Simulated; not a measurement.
# V_N-Be_Ga (0) in a 54-atom cell of GaN (F-43m)

Aim: the structure, spin and electronic states of V_N-Be_Ga in GaN (F-43m) with charge 0. The model is a cell of 54 host atoms with 1 site emptied and Be put on another atom's site.

Program: an electronic-structure code. Level of theory: plane-wave PAW DFT, r2SCAN; relaxation and single points of a defect supercell. Results are calculated unless marked as measured.

## Step 1: The starting structure

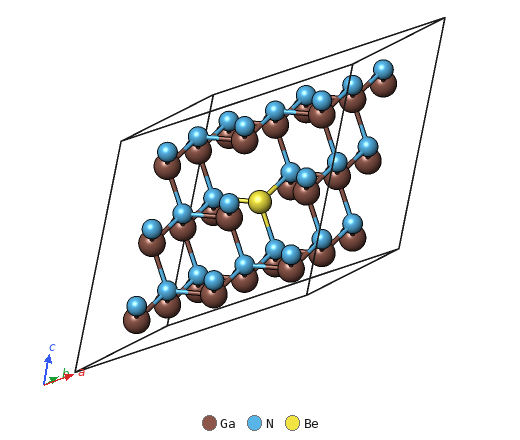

The starting structure, seen slightly off an axis (gallium brown, nitrogen blue, beryllium yellow).

The cell holds 53 atoms: 26 Ga, 26 N and 1 Be. Cell: a = 9.542 Å, b = 9.542 Å, c = 9.542 Å, α = 60.0°, β = 60.0°, γ = 60.0°. It derives from GaN (space group F-43m). Nearest the centre at fractional (0.375, 0.542, 0.375): Be32 at 0.97 Å, N16 at 2.45 Å, N31 at 2.45 Å, Ga44 at 2.45 Å, N33 at 2.45 Å, Ga28 at 2.45 Å, Ga27 at 2.45 Å, N26 at 3.33 Å.

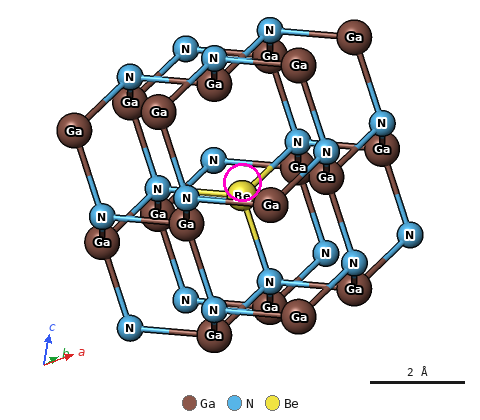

The atoms within 5 Å of the centre. A ring marks the centre wherever it is empty.

Structure file:

```xyz
53
Lattice="0.0000 6.7473 6.7473 6.7473 0.0000 6.7473 6.7473 6.7473 0.0000" Properties=species:S:1:pos:R:3 pbc="T T T"
Ga    0.0000    0.0000    0.0000
N     1.1245    1.1245    1.1245
Ga    2.2491    2.2491    0.0000
N     3.3736    3.3736    1.1245
Ga    4.4982    4.4982    0.0000
N     5.6227    5.6227    1.1245
Ga    2.2491    0.0000    2.2491
N     3.3736    1.1245    3.3736
Ga    4.4982    2.2491    2.2491
N     5.6227    3.3736    3.3736
Ga    6.7473    4.4982    2.2491
N     7.8718    5.6227    3.3736
Ga    4.4982    0.0000    4.4982
N     5.6227    1.1245    5.6227
Ga    6.7473    2.2491    4.4982
N     7.8718    3.3736    5.6227
Ga    8.9964    4.4982    4.4982
N    10.1209    5.6227    5.6227
Ga    0.0000    2.2491    2.2491
N     1.1245    3.3736    3.3736
Ga    2.2491    4.4982    2.2491
N     3.3736    5.6227    3.3736
Ga    4.4982    6.7473    2.2491
N     5.6227    7.8718    3.3736
Ga    2.2491    2.2491    4.4982
N     3.3736    3.3736    5.6227
Ga    4.4982    4.4982    4.4982
Ga    6.7473    6.7473    4.4982
N     7.8718    7.8718    5.6227
Ga    4.4982    2.2491    6.7473
N     5.6227    3.3736    7.8718
Be    6.7473    4.4982    6.7473
N     7.8718    5.6227    7.8718
Ga    8.9964    6.7473    6.7473
N    10.1209    7.8718    7.8718
Ga    0.0000    4.4982    4.4982
N     1.1245    5.6227    5.6227
Ga    2.2491    6.7473    4.4982
N     3.3736    7.8718    5.6227
Ga    4.4982    8.9964    4.4982
N     5.6227   10.1209    5.6227
Ga    2.2491    4.4982    6.7473
N     3.3736    5.6227    7.8718
Ga    4.4982    6.7473    6.7473
N     5.6227    7.8718    7.8718
Ga    6.7473    8.9964    6.7473
N     7.8718   10.1209    7.8718
Ga    4.4982    4.4982    8.9964
N     5.6227    5.6227   10.1209
Ga    6.7473    6.7473    8.9964
N     7.8718    7.8718   10.1209
Ga    8.9964    8.9964    8.9964
N    10.1209   10.1209   10.1209
```

The host's dielectric constants go in as inputs: 6.00 for the electrons alone, 10.56 with the ions, computed on the host (DFPT, PBEsol, on the r2SCAN cell), and a cell off the functional's own equilibrium shifts the ionic part.

The cell's shortest repeat is 9.5 Å.

Spin is on, and the cell's moment is fixed at 2 μB.

## Step 2: Relaxing the atoms, r2SCAN

Random displacements of about 0.05 Å break the site symmetry at the start, so that the relaxation can reach a distorted minimum if there is one. Forces are taken on a 2×2×2 shifted mesh. The moment is locked at 2 μB to get this spin state; other moments, where tried, are runs of their own.

Contents of q0_M2.relax/input.yaml:

```yaml
crystal:
  lattice:
    - [0.0, 2.24909694, 2.24909694]
    - [2.24909694, 0.0, 2.24909694]
    - [2.24909694, 2.24909694, 0.0]
  atoms:
    - { symbol: Ga, position: [0.0, 0.0, 0.0] }
    - { symbol: "N", position: [0.25, 0.25, 0.25] }
  supercell: [3, 3, 3]
  defects: [{ vacancy: 27 }, { substitution: { at: 32, symbol: Be } }]
basis:
  ecutwfc: 500
  xc_grid: 2
hamiltonian:
  xc: r2scan
  pseudopotentials: { kind: paw, paw: { folder: soft_1 } }
kpoints:
  mp_grid: { grid: [2, 2, 2], shift: [0.5, 0.5, 0.5] }
magnetization:
  spin_polarized: true
  initial_magnetization: 2
  spin_locking: { lock_magnetization: hard }
scf:
  occupations: { method: fixed }
  max_iter: 80
output:
  forces: true
  charged_corrections:
    epsilon: 6.0
    static_epsilon: 10.56
    defect_position: [0.375, 0.541667, 0.375]
relax:
  f_tol: 0.02
  max_steps: 80
  random_displacement: { amplitude: 0.05, seed: 8909 }
checkpoint:
  write: "../q0_M2.relax.run"
  compress: false
  write_wavefunctions: true
  write_every: 100000
```

Command:

```sh
$ dft run input.yaml --threads 8 --pin off --max-ram 15073MiB --backend cpu --events-out ev --progress --plain --runs-dir out
```

Numbers of over 12 decimals in the logs are rounded to 6 here.

What it wrote:

```text
[... repeated set-up lines and file paths are left out, and long positions are rounded to six places ...]
Warning: This run holds its total moment fixed (magnetization.spin_locking.lock_magnetization: hard) and mixes its density by anderson or broyden (scf.mixing.algorithm, typed or taken by auto). [...]
Engine: dft, aarch64-unknown-linux-gnu
Pseudopotentials: kind: paw
Pseudopotential: Ga, paw, valence charge 13, recommended cutoff 500 eV (meta_gga), soft_1/Ga.paw
Pseudopotential: N, paw, valence charge 5, recommended cutoff 500 eV (meta_gga), soft_1/N.paw
Pseudopotential: Be, paw, valence charge 2, recommended cutoff 500 eV (meta_gga), soft_1/Be.paw
Functional definition: r2SCAN
  parameter k0 = 0.174
  parameter k1 = 0.065
  parameter a1 = 4.9479
  exchange = r2scan_x(k0 = k0, k1 = k1, a1 = a1)
  correlation = r2scan_c
Crystal: 53 atoms, lattice volume = 614.353 Å³
Basis set: ecut = 500 eV, 15593 PW (Γ), exchange–correlation on 144×144×144 points (8 copies of the dense FFT grid, shifted against one another)
Bands: 289, of which v1, the nominal top of the filled ones, is band 235 counted from 1 (234 counted from 0)
Symmetry: 1 space group operations
k-points: 4 of 8 (time reversal used)
Non-local potential: Ga, projectors of the file, l = 0: 2, l = 1: 2, l = 2: 3, l = 3: 1
Non-local potential: N, projectors of the file, l = 0: 2, l = 1: 2, l = 2: 1
Non-local potential: Be, projectors of the file, l = 0: 2, l = 1: 2, l = 2: 1
PAW form: soft (Blöchl's): semilocal exchange-correlation on the pseudo side does not see the compensation charge
PAW frozen core: Ga, regenerated for the run's functional (the file was generated under x = pbe(κ = 0.804, μ = 0.219515), c = pbe(β = 0.066725))
PAW frozen core: N, regenerated for the run's functional (the file was generated under x = pbe(κ = 0.804, μ = 0.219515), c = pbe(β = 0.066725))
PAW frozen core: Be, regenerated for the run's functional (the file was generated under x = pbe(κ = 0.804, μ = 0.219515), c = pbe(β = 0.066725))
PAW one-centre angular grid: Ga, 590 points (default); XC on 160 Gauss nodes
PAW one-centre angular grid: N, 302 points (default); XC on 160 Gauss nodes
PAW one-centre angular grid: Be, 302 points (default); XC on 224 Gauss nodes
Initial density: superposition of atomic densities (chi_scale 0.1, normalization cell, long waves kept (reshape's long-wave potential 0.19 eV rms))
Starting moments: Σ|m| = 2 μB on 53 of 53 sites
Initial wavefunctions: pseudopotential atomic-orbital guess
Functional: x = r2scan, c = r2scan; τ floored in thin density (d = 2e-4 eV/Å³)
SCF iter   1: F=—  HF=-108685.084558 eV  |F-HF|=—  |Δ(HF+E_count)|=         —  Δρ=5.88e-2 (↑5.40e-2 ↓5.88e-2)  dr2=6.36e1  dr2_τ=1.82e0  dr2_m=1.66e-1  M=2.000 μB ∫|m|=2.019 μB  β_m=1.20  ethr=3.10e-3  ⟨swp⟩=4.8  Hψ=6131  notcnv=0  defer=406
preconditioner: auto → Resta (q_TF=auto, 2.609 Å⁻¹)  ε∞=4.3  [insulator: Δε(μ)=0.120 eV  Ē_g=17.771 eV  n_scr=168 (ndim 8)  ℏωp=32.5 eV  f_vac=0.000  ε∞_Penn≈4.3]
spin=Collinear: Resta preconditioning applied to the charge; magnetization (m = ρ↑ − ρ↓) channel mixes plain (no charge-response kernel on spin).
SCF iter   2: F=—  HF=-108675.075270 eV  |F-HF|=—  |Δ(HF+E_count)|=    1.00e1  Δρ=3.61e-2 (↑3.61e-2 ↓3.51e-2)  dr2=2.21e1  dr2_τ=9.37e-2  dr2_m=5.22e-3  M=2.000 μB ∫|m|=2.157 μB  β_m=1.20  ethr=3.10e-3  ⟨swp⟩=2.0  Hψ=4368  notcnv=0  defer=400  κ⁻¹=1.0e0(r=1)
SCF iter   3: F=—  HF=-108673.378748 eV  |F-HF|=—  |Δ(HF+E_count)|=    1.70e0  Δρ=1.73e-2 (↑1.62e-2 ↓1.73e-2)  dr2=3.74e0  dr2_τ=2.14e-2  dr2_m=6.36e-3  M=2.000 μB ∫|m|=2.152 μB  β_m=1.20  ethr=3.10e-3  ⟨swp⟩=2.1  Hψ=3542  notcnv=0  defer=409  κ⁻¹=7.7e-2(r=2)
SCF iter   4: F=—  HF=-108673.374081 eV  |F-HF|=—  |Δ(HF+E_count)|=   4.67e-3  Δρ=9.34e-3 (↑9.34e-3 ↓9.17e-3)  dr2=1.28e0  dr2_τ=1.09e-2  dr2_m=4.16e-3  M=2.000 μB ∫|m|=2.093 μB  β_m=1.20  ethr=7.96e-4  ⟨swp⟩=2.0  Hψ=2314  notcnv=0  defer=416  κ⁻¹=1.1e-2(r=3)
SCF iter   5: F=—  HF=-108673.303602 eV  |F-HF|=—  |Δ(HF+E_count)|=   7.05e-2  Δρ=2.42e-3 (↑2.42e-3 ↓1.91e-3)  dr2=8.97e-2  dr2_τ=7.67e-4  dr2_m=5.64e-3  M=2.000 μB ∫|m|=2.097 μB  β_m=1.20  ethr=2.72e-4  ⟨swp⟩=2.9  Hψ=2579  notcnv=0  defer=416  κ⁻¹=2.7e-3(r=4)
SCF iter   6: F=—  HF=-108673.337443 eV  |F-HF|=—  |Δ(HF+E_count)|=   3.38e-2  Δρ=1.84e-3 (↑1.74e-3 ↓1.84e-3)  dr2=3.78e-2  dr2_τ=2.16e-4  dr2_m=3.16e-4  M=2.000 μB ∫|m|=2.101 μB  β_m=1.20  ethr=1.91e-5  ⟨swp⟩=2.5  Hψ=2871  notcnv=0  defer=416  κ⁻¹=6.0e-4(r=5)
SCF iter   7: F=—  HF=-108673.358248 eV  |F-HF|=—  |Δ(HF+E_count)|=   2.08e-2  Δρ=1.16e-3 (↑1.16e-3 ↓1.08e-3)  dr2=1.65e-2  dr2_τ=7.63e-5  dr2_m=1.99e-4  M=2.000 μB ∫|m|=2.094 μB  β_m=1.20  ethr=8.05e-6  ⟨swp⟩=2.9  Hψ=2659  notcnv=0  defer=416  κ⁻¹=1.1e-4(r=6)
SCF iter   8: F=—  HF=-108673.365986 eV  |F-HF|=—  |Δ(HF+E_count)|=   7.74e-3  Δρ=5.27e-4 (↑5.27e-4 ↓4.78e-4)  dr2=4.68e-3  dr2_τ=1.93e-5  dr2_m=1.08e-4  M=2.000 μB ∫|m|=2.086 μB  β_m=1.20  ethr=3.51e-6  ⟨swp⟩=3.0  Hψ=3626  notcnv=0  defer=416  κ⁻¹=2.8e-5(r=7)
SCF iter   9: F=—  HF=-108673.366546 eV  |F-HF|=—  |Δ(HF+E_count)|=   5.60e-4  Δρ=3.36e-4 (↑2.31e-4 ↓3.36e-4)  dr2=2.34e-3  dr2_τ=6.46e-6  dr2_m=5.15e-5  M=2.000 μB ∫|m|=2.091 μB  β_m=1.20  ethr=9.96e-7  ⟨swp⟩=2.0  Hψ=2717  notcnv=0  defer=416  κ⁻¹=1.9e-5(r=8)
SCF iter  10: F=—  HF=-108673.366748 eV  |F-HF|=—  |Δ(HF+E_count)|=   2.02e-4  Δρ=1.49e-4 (↑1.04e-4 ↓1.49e-4)  dr2=4.22e-4  dr2_τ=2.02e-6  dr2_m=2.35e-5  M=2.000 μB ∫|m|=2.094 μB  β_m=1.20  ethr=4.97e-7  ⟨swp⟩=2.0  Hψ=2569  notcnv=0  defer=416  κ⁻¹=1.9e-5(r=8)
SCF iter  11: F=—  HF=-108673.367003 eV  |F-HF|=—  |Δ(HF+E_count)|=   2.55e-4  Δρ=8.30e-5 (↑8.30e-5 ↓6.10e-5)  dr2=8.98e-5  dr2_τ=6.79e-7  dr2_m=9.60e-6  M=2.000 μB ∫|m|=2.092 μB  β_m=1.20  ethr=8.97e-8  ⟨swp⟩=2.4  Hψ=3708  notcnv=0  defer=416  κ⁻¹=3.4e-5(r=8)
SCF iter  12: F=—  HF=-108673.367075 eV  |F-HF|=—  |Δ(HF+E_count)|=   7.23e-5  Δρ=6.13e-5 (↑6.13e-5 ↓4.71e-5)  dr2=6.07e-5  dr2_τ=3.65e-7  dr2_m=4.41e-6  M=2.000 μB ∫|m|=2.092 μB  β_m=1.20  ethr=1.91e-8  ⟨swp⟩=2.4  Hψ=3691  notcnv=0  defer=416  κ⁻¹=5.9e-6(r=8)
SCF iter  13: F=—  HF=-108673.367112 eV  |F-HF|=—  |Δ(HF+E_count)|=   3.69e-5  Δρ=4.23e-5 (↑3.33e-5 ↓4.23e-5)  dr2=3.36e-5  dr2_τ=1.71e-7  dr2_m=2.15e-6  M=2.000 μB ∫|m|=2.092 μB  β_m=1.20  ethr=1.29e-8  ⟨swp⟩=2.6  Hψ=3739  notcnv=0  defer=416  κ⁻¹=6.1e-5(r=8)
SCF iter  14: F=—  HF=-108673.367132 eV  |F-HF|=—  |Δ(HF+E_count)|=   1.97e-5  Δρ=2.72e-5 (↑1.87e-5 ↓2.72e-5)  dr2=1.17e-5  dr2_τ=7.82e-8  dr2_m=6.95e-7  M=2.000 μB ∫|m|=2.092 μB  β_m=1.20  ethr=7.14e-9  ⟨swp⟩=2.2  Hψ=3734  notcnv=0  defer=416  κ⁻¹=8.8e-5(r=8)
[...]
SCF iter   1: F=—  HF=-108675.942551 eV  |F-HF|=—  |Δ(HF+E_count)|=         —  Δρ=3.97e-4 (↑3.60e-4 ↓3.97e-4)  dr2=1.40e-3  dr2_τ=7.85e-4  dr2_m=5.81e-5  M=2.000 μB ∫|m|=2.096 μB  β_m=1.20  ethr=2.56e-6  ⟨swp⟩=4.9  Hψ=5226  notcnv=0  defer=416
SCF iter   2: F=—  HF=-108675.943992 eV  |F-HF|=—  |Δ(HF+E_count)|=   1.44e-3  Δρ=2.78e-4 (↑2.78e-4 ↓2.57e-4)  dr2=7.47e-4  dr2_τ=1.64e-6  dr2_m=3.05e-6  M=2.000 μB ∫|m|=2.097 μB  β_m=1.20  ethr=2.98e-7  ⟨swp⟩=2.0  Hψ=4416  notcnv=0  defer=416  κ⁻¹=1.0e0(r=1)
SCF iter   3: F=—  HF=-108675.943914 eV  |F-HF|=—  |Δ(HF+E_count)|=   7.81e-5  Δρ=1.56e-4 (↑1.43e-4 ↓1.56e-4)  dr2=2.42e-4  dr2_τ=1.19e-6  dr2_m=6.91e-7  M=2.000 μB ∫|m|=2.097 μB  β_m=1.20  ethr=1.59e-7  ⟨swp⟩=2.0  Hψ=3599  notcnv=0  defer=400  κ⁻¹=1.6e-1(r=2)
SCF iter   4: F=—  HF=-108675.943939 eV  |F-HF|=—  |Δ(HF+E_count)|=   2.45e-5  Δρ=4.41e-5 (↑4.30e-5 ↓4.41e-5)  dr2=3.35e-5  dr2_τ=2.00e-7  dr2_m=6.87e-7  M=2.000 μB ∫|m|=2.097 μB  β_m=1.20  ethr=5.15e-8  ⟨swp⟩=2.0  Hψ=3689  notcnv=0  defer=400  κ⁻¹=1.3e-2(r=3)
SCF iter   5: F=—  HF=-108675.943920 eV  |F-HF|=—  |Δ(HF+E_count)|=   1.83e-5  Δρ=2.03e-5 (↑2.00e-5 ↓2.03e-5)  dr2=8.78e-6  dr2_τ=4.46e-8  dr2_m=1.15e-7  M=2.000 μB ∫|m|=2.096 μB  β_m=1.20  ethr=7.13e-9  ⟨swp⟩=2.0  Hψ=3693  notcnv=0  defer=395  κ⁻¹=4.1e-3(r=4)
SCF iter   6: F=—  HF=-108675.943924 eV  |F-HF|=—  |Δ(HF+E_count)|=   3.75e-6  Δρ=1.27e-5 (↑1.25e-5 ↓1.27e-5)  dr2=3.44e-6  dr2_τ=1.35e-8  dr2_m=5.26e-8  M=2.000 μB ∫|m|=2.096 μB  β_m=1.20  ethr=1.87e-9  ⟨swp⟩=2.0  Hψ=3587  notcnv=0  defer=395  κ⁻¹=1.0e-3(r=5)
SCF iter   7: F=—  HF=-108675.943925 eV  |F-HF|=—  |Δ(HF+E_count)|=   1.27e-6  Δρ=7.90e-6 (↑7.90e-6 ↓6.76e-6)  dr2=9.33e-7  dr2_τ=3.15e-9  dr2_m=5.35e-9  M=2.000 μB ∫|m|=2.096 μB  β_m=1.20  ethr=7.32e-10  ⟨swp⟩=2.0  Hψ=3591  notcnv=0  defer=395  κ⁻¹=2.3e-4(r=6)
SCF iter   8: F=—  HF=-108675.943925 eV  |F-HF|=—  |Δ(HF+E_count)|=   8.37e-9  Δρ=2.57e-6 (↑2.21e-6 ↓2.57e-6)  dr2=1.05e-7  dr2_τ=3.97e-10  dr2_m=1.24e-9  M=2.000 μB ∫|m|=2.097 μB  β_m=1.20  ethr=1.99e-10  ⟨swp⟩=2.0  Hψ=3657  notcnv=0  defer=395  κ⁻¹=6.5e-5(r=7)
SCF iter   9: F=-108675.943925 eV  HF=-108675.943925 eV  |F-HF|=4.67e-8  |Δ(HF+E_count)|=   6.86e-8  Δρ=1.16e-6 (↑1.16e-6 ↓1.10e-6)  dr2=2.78e-8  dr2_τ=1.32e-10  dr2_m=2.52e-10  M=2.000 μB ∫|m|=2.096 μB  ethr=2.13e-11  ⟨swp⟩=3.4  Hψ=6083  notcnv=0
SCF 8 converged in 9 iterations: F = -108675.943925 eV  dr2 = 2.78e-8
relax step   8: F+E_penalty+E_count = -108675.94392542 eV  Δ(F+E_penalty+E_count) = -2.695e-4 eV  max|allowed force component| = 1.131e-2 eV/Å  Δτ_max = 0.0090 Å  (9 SCF iters, accepted)
NSCF: frozen V_eff on 4 k-points
the band table was solved once a step of the walk had ended and its energy, with any forces and stress, was formed, with the checks that follow a solve (9115 applications of the Hamiltonian). They found nothing against the state; [...]
iter 1 solved again at ethr=5.92e-12 eV; its pass at ethr=3.10e-3 eV (dr2=2.78e-8 eV) is discarded
SCF iter   1: F=—  HF=-108675.943925 eV  |F-HF|=—  |Δ(HF+E_count)|=         —  Δρ=1.16e-6 (↑1.16e-6 ↓1.10e-6)  dr2=2.79e-8  dr2_τ=1.32e-10  dr2_m=2.51e-10  M=2.000 μB ∫|m|=2.096 μB  β_m=1.20  ethr=5.92e-12  ⟨swp⟩=1.0  Hψ=6432  notcnv=0
SCF iter   2: F=-108675.943925 eV  HF=-108675.943925 eV  |F-HF|=2.54e-8  |Δ(HF+E_count)|=   2.61e-8  Δρ=8.84e-7 (↑8.84e-7 ↓8.50e-7)  dr2=1.84e-8  dr2_τ=6.31e-11  dr2_m=1.91e-11  M=2.000 μB ∫|m|=2.096 μB  ethr=5.92e-12  ⟨swp⟩=2.5  Hψ=4234  notcnv=0
SCF 9 converged in 2 iterations: F = -108675.943925 eV  dr2 = 1.84e-8
NSCF: frozen V_eff on 4 k-points
the band table was solved once a step of the walk had ended and its energy, with any forces and stress, was formed, with the checks that follow a solve (6962 applications of the Hamiltonian). They found nothing against the state; [...]
SCF converged after 2 iterations
Stability not checked: this state was not tested for a lower state beside it, because the mixer in use, unlike msr1, does not test its closes by its own steps (another_mixer; see scf.mixing.algorithm and scf.lower_state_search)
Magnetization: 2.0000 μB (236.0000 up, 234.0000 down)
Absolute magnetization: 2.0879 μB (∫|ρ↑−ρ↓|, with the PAW one-centre terms)
Spin contamination: 0.0065 ħ² per cell (⟨S²⟩ above its minimum at these occupations)
Per-site moments (μB) at R_I (Å): [(0.000592291, 0.801659), (0.00471745, 0.802216), (0.00489282, 0.804380), [... 50 left out ...]
Free energy (F): -108675.943925 eV
Harris-Foulkes:  -108675.943925 eV  (|F-HF|=2.54e-8)
Internal energy: -108675.943925 eV  (E = F + TS)
E sigma→0 (E₀):  -108675.943925 eV
Fermi energy:    10.966110 (↑ 11.970765, ↓ 8.927546) eV
--- Per-component energies (eV) ---
  E_band       = -560.160461
  E_kinetic    = 6265.294114
  E_local      = -38477.720545  (includes V_loc(G=0)·N_el)
  E_nonlocal   = -1381.631711
  E_hartree    = 24115.027314
  E_xc         = -3029.060233
  E_vxc        = -3660.209850  (∫ρ·V_xc dr)
  E_paw        = -55725.614525  (= ΣΔE_a)
  E_vpaw       = -11736.111417  (= ΣTr[D̂ρ^β])
  E_aug_tail   = 0.000492  (compensation charges beyond the density's cutoff)
  E_vtau       = 200.164018  (kinetic-family band-sum trace: ∫τ·v_τ [+ j·A + Jᵃ·Aᵃ] dr)
  E_ewald      = -40424.478420
  E_core_change = -17.760411  (= ΣΔE_core)
  E_smearing   = -0.000000  (= −TS)
  E_closure    = 0.000000  (closes the sum)
  Σ components = -108675.943925   (vs F -108675.943925, Δ=0.00e0)
--- Forces (eV/Å), atoms counted from 1 ---
  atom   1  Ga     0.00235714     0.00107472    -0.00123804
  atom   2  N      0.00009056     0.00305192    -0.00129978
  [... 7 atoms left out ...]
  atom  10  N     -0.00288892     0.00604494     0.00649640
  [... 5 atoms left out ...]
  atom  16  N      0.00116315     0.00008824    -0.00223398
  [... 9 atoms left out ...]
  atom  26  N     -0.00255771    -0.00209328    -0.00166092
  atom  27  Ga    -0.00639704     0.00382336     0.01136768
  atom  28  Ga    -0.00590204     0.00397285     0.00545058
  [... 2 atoms left out ...]
  atom  31  N      0.00197464     0.00032277     0.00152544
  atom  32  Be    -0.00327372     0.00584972    -0.00100188
  atom  33  N     -0.00064667    -0.00285499    -0.00163351
  [... 10 atoms left out ...]
  atom  44  Ga    -0.00180854    -0.00864209    -0.00659012
  [... 3 atoms left out ...]
  atom  48  Ga     0.00109255    -0.00328718    -0.00139972
  [... 5 atoms left out ...]
  max |Σ_I F_I| component: 3.08e-3 eV/Å
--- Band table (eV; the first three rows and the last of 8) ---
  k-point 0 ↑: bands = ["-7.6025", "-7.1661", "-7.0226", "-6.9887", [... 281 left out ...] "18.5598", "18.6637", "19.0075", "19.1197"]
  k-point 1 ↑: bands = ["-7.4332", "-7.2755", "-7.1454", "-7.0505", [... 281 left out ...] "18.3911", "18.6323", "18.7321", "18.8299"]
  [... further k-points left out ...]
--- Relaxed structure (8 steps of the walk, 7 accepted, 0 SCFs on fresh bases) ---
  F+E_penalty+E_count = -108675.94392542 eV   max|allowed force component| = 1.131e-2 eV/Å
  atoms:
    - { symbol: Ga, position: [-0.001165, 0.001135, -0.000347] }
    - { symbol: N, position: [0.082917, 0.085693, 0.081438] }
    [... 7 atoms left out ...]
    - { symbol: N, position: [0.076274, 0.419779, 0.418441] }
    [... 5 atoms left out ...]
    - { symbol: N, position: [0.100252, 0.746507, 0.409299] }
    [... 9 atoms left out ...]
    - { symbol: N, position: [0.413778, 0.416417, 0.089971] }
    - { symbol: Ga, position: [0.322729, 0.327471, 0.340805] }
    - { symbol: Ga, position: [0.326618, 0.326461, 0.673687] }
    [... 2 atoms left out ...]
    - { symbol: N, position: [0.409346, 0.747714, 0.099380] }
    - { symbol: Be, position: [0.315039, 0.721437, 0.314376] }
    - { symbol: N, position: [0.409395, 0.747321, 0.409124] }
    [... 10 atoms left out ...]
    - { symbol: Ga, position: [0.673249, 0.331603, 0.333339] }
    [... 3 atoms left out ...]
    - { symbol: Ga, position: [0.660731, 0.668309, 0.004821] }
    [... 5 atoms left out ...]
```

It took 9 min on 8 threads of Arm Neoverse V2, shared host; peak memory 9.5 GiB.

[end of part 1 of 2]

[Logs are printed without paths, hosts, clocks, repeated set-up lines and the standing remarks that a program may print on its own settings, such as how far it seeks lower states.]

[Hosts, paths, dates, database ids (printed as entryN), source tags and the programs' standing remarks are cut or masked in the printed files.]

[A defect's name tells the site on which it was built; relaxed atoms can leave that site.]

[For some hosts the program warned that the k-mesh of the response run may be too coarse for force constants and the static dielectric constant; such warnings are not shown here.]
